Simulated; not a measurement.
# KCl: infrared lines

Sylvite (KCl) in the cubic space group Fm3̄m; a = 6.382 Å. The modes were computed with PBE by linear response, at the computed lattice constants. Each line is drawn with a width of 6 cm⁻¹, chosen for the plot; the lines are those of transverse modes, and the longitudinal ones of polar modes lie higher.

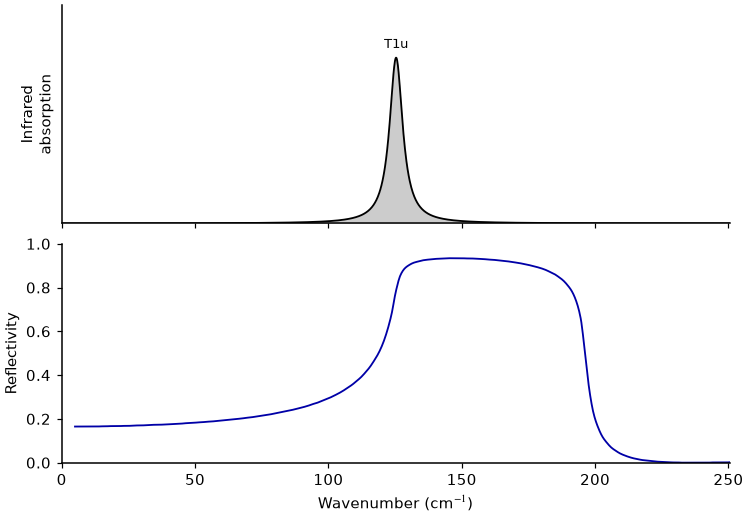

With two atoms in the primitive cell there are 3 optical modes. The two transverse ones lie at 125.4 cm⁻¹; the longitudinal one is lifted by its electric field. The vibrations raise the dielectric constant from 2.28 (electrons alone) to 5.59. By the Lyddane–Sachs–Teller relation the longitudinal partner of the single infrared mode then lies at 196 cm⁻¹. More than 80 % of the light is reflected from about 125 to 190 cm⁻¹: the reststrahlen band. The reflectivity treats each mode as an oscillator whose damping is assumed to be 2 % of its frequency.

The run (DFPT phonons, PBE, KCl, 2 atoms, k-mesh 6×6×6, cutoff 420 eV) took 3 s on 4 threads of Arm Neoverse V2, shared host.
